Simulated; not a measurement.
**Geometry relaxation, with input and output: H2O**

- system: H2O
- method: RKS PBE0-D4/def2-TZVP

Figures and captions count atoms from 1; the log counts them from 0 in places.

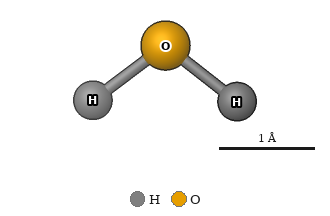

*The input geometry (ball-and-stick view, seen on its broad side).*

## Key numbers

- outcome: converged
- total energy: −2078.3373 eV
- mean-field energy: −2078.3331 eV
- dispersion energy: −0.0043 eV
- SCF solution under orbital rotations: stable
- largest force (length of the vector) at the end: 0.003 eV/Å
- dipole moment: 2.07 D
- hardware: 4 CPU threads, shared host
- peak memory: 1.2 GiB

## The input
```yaml
crystal:
  periodic: [false, false, false]
  atoms:
    - {symbol: H, position_ang: [-0.134604, 2.637793, -0.145995]}
    - {symbol: O, position_ang: [0.231871, 2.909961, 0.705986]}
    - {symbol: H, position_ang: [1.183182, 2.829545, 0.610586]}
basis:
  gaussian: {orbitals: def2-TZVP}
hamiltonian: {xc: pbe0, dispersion: d4}
relax: {f_tol: 0.005, max_steps: 200}
```

Run as:
```bash
dft run in.yaml --threads 4 --pin off --events-out ev --progress --plain --max-ram 46080MiB --backend cpu
```

## Output
```
Functional definition: PBE0
  name "PBE0"
  cite "Adamo & Barone, J. Chem. Phys. 110, 6158 (1999) doi:10.1063/1.478522"
  cite "Perdew, Burke & Ernzerhof, Phys. Rev. Lett. 77, 3865 (1996) doi:10.1103/PhysRevLett.77.3865"
  parent pbe
  parameter a = 0.25
  parameter kappa = 0.804
  parameter beta = 0.06672455060314922
  exchange = (1 - a)*pbe_x(kappa = kappa, mu = beta*pi^2/3) + a*exact_x
  correlation = pbe_c(beta = beta)
239 factors; their error is unknown
mean field evaluation 1: about -2074.4249 eV, gradient 5.0e1 eV
mean field evaluation 2: about -2069.5813 eV, gradient 7.3e1 eV
mean field evaluation 4: about -2078.3281 eV, gradient 1.7e-1 eV
mean field evaluation 8: about -2078.3316 eV, gradient 2.6e-1 eV
mean field -2078.33167493 eV, -76.3772803098 hartree, gradient 1.8e-5 eV, S^2 0.000000; 0 other end points of the search recorded, 0 dependent functions left out
the calculation of the forces begins
reference -2078.33168900 eV, -76.3772808270 hartree; 5, 5 occupied and 38, 38 virtual orbitals, 239 factors
relax step   1: F+E_penalty+E_count = -2078.33593941 eV  Δ(F+E_penalty+E_count) = +0.000e0 eV  max|allowed force component| = 3.160e-1 eV/Å  Δτ_max = 0.0000 Å  (22 SCF iters, accepted)
these checks for a lower state are left out or cut short: starts, cluster_reference, orbital_swaps, neighbouring_geometries, increment
239 factors; their error is unknown
mean field evaluation 16: about -2078.3291 eV, gradient 4.6e-1 eV
mean field -2078.33300960 eV, -76.3773293582 hartree, gradient 1.2e-5 eV, S^2 0.000000; 0 other end points of the search recorded, 0 dependent functions left out
the calculation of the forces begins
reference -2078.33302362 eV, -76.3773298733 hartree; 5, 5 occupied and 38, 38 virtual orbitals, 239 factors
relax step   2: F+E_penalty+E_count = -2078.33726688 eV  Δ(F+E_penalty+E_count) = -1.327e-3 eV  max|allowed force component| = 6.630e-2 eV/Å  Δτ_max = 0.0042 Å  (28 SCF iters, accepted)
these checks for a lower state are left out or cut short: starts, cluster_reference, orbital_swaps, neighbouring_geometries, increment
239 factors; their error is unknown
mean field -2078.33307640 eV, -76.3773318128 hartree, gradient 1.2e-5 eV, S^2 0.000000; 0 other end points of the search recorded, 0 dependent functions left out
the calculation of the forces begins
reference -2078.33309040 eV, -76.3773323276 hartree; 5, 5 occupied and 38, 38 virtual orbitals, 239 factors
relax step   3: F+E_penalty+E_count = -2078.33733241 eV  Δ(F+E_penalty+E_count) = -6.552e-5 eV  max|allowed force component| = 2.584e-3 eV/Å  Δτ_max = 0.0014 Å  (28 SCF iters, accepted)
239 factors; their error is unknown
mean field evaluation 32: about -2078.3295 eV, gradient 2.5e-1 eV
```

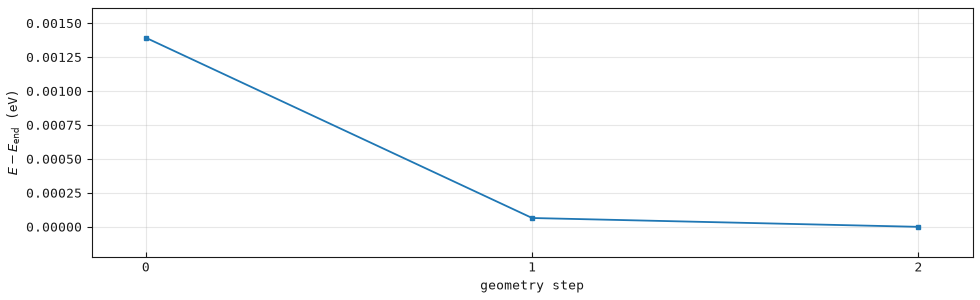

*Progress of the relaxation, step by step (the first geometry is step 0 here and step 1 in the log).*

The energy falls by 0.001 eV in 2 geometry steps. Largest force component: 0.32 eV/Å at the start, 0.0026 eV/Å at the end. The atom that moves furthest after the best rigid fit is H1 (0.006 Å). Largest moves by element: H 0.006 Å, O 0.002 Å. Distances before and after: H1–O2 0.967 → 0.960 Å. (Atoms are counted from 1 in the order of the input.)

```
mean field -2078.33307640 eV, -76.3773318128 hartree, gradient 1.2e-5 eV, S^2 0.000000; 1 other end points of the search recorded, 0 dependent functions left out
the calculation of the forces begins
reference -2078.33309040 eV, -76.3773323276 hartree; 5, 5 occupied and 38, 38 virtual orbitals, 239 factors
Total energy: -2078.33734641 eV, -76.3774887330 hartree
Atom 0 at    -0.130311     2.638772    -0.142493 Å, force    -0.000843     0.000479     0.001279 eV/Å
Atom 1 at     0.229719     2.909653     0.704765 Å, force     0.001538    -0.000959    -0.002584 eV/Å
Atom 2 at     1.181040     2.828875     0.608304 Å, force    -0.000695     0.000480     0.001305 eV/Å
Dipole moment:     0.218006    -0.129655    -0.347945 e Å
```

## Trajectory as extended XYZ (Å, eV, eV/Å), 3 frames, from step=1 to step=3
```
3
Properties=species:S:1:pos:R:3:forces:R:3 step=1 energy=-2078.33594
H    -0.1346    2.6378   -0.1460    0.1722   0.0991   0.3160
O     0.2319    2.9100    0.7060   -0.1704  -0.0882  -0.2837
H     1.1832    2.8295    0.6106   -0.0018  -0.0109  -0.0323
3
Properties=species:S:1:pos:R:3:forces:R:3 step=2 energy=-2078.33727
H    -0.1315    2.6386   -0.1432    0.0392   0.0206   0.0663
O     0.2303    2.9096    0.7048   -0.0402  -0.0172  -0.0565
H     1.1816    2.8291    0.6090    0.0010  -0.0034  -0.0098
3
Properties=species:S:1:pos:R:3:forces:R:3 step=3 energy=-2078.33733
H    -0.1303    2.6388   -0.1425   -0.0008   0.0005   0.0013
O     0.2297    2.9097    0.7048    0.0015  -0.0010  -0.0026
H     1.1810    2.8289    0.6083   -0.0007   0.0005   0.0013
```

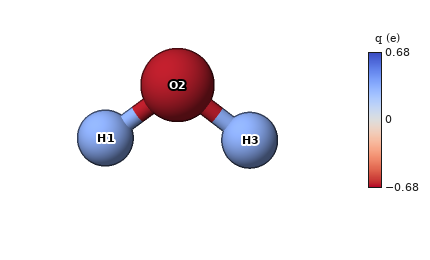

*Mulliken charges, as the colour of each atom (ball-and-stick view, seen at a tilt; atoms are numbered from 1 in the order of the input; Mulliken charges depend strongly on the basis).*

By element: H +0.32 and O −0.65 e.

The PBE0-D4/def2-TZVP relaxation behind this (3 atoms in its input) took 0.4 s of wall time on 4 threads of AMD EPYC 7R13. The machine was shared, so the time is rough. The program was a development build.
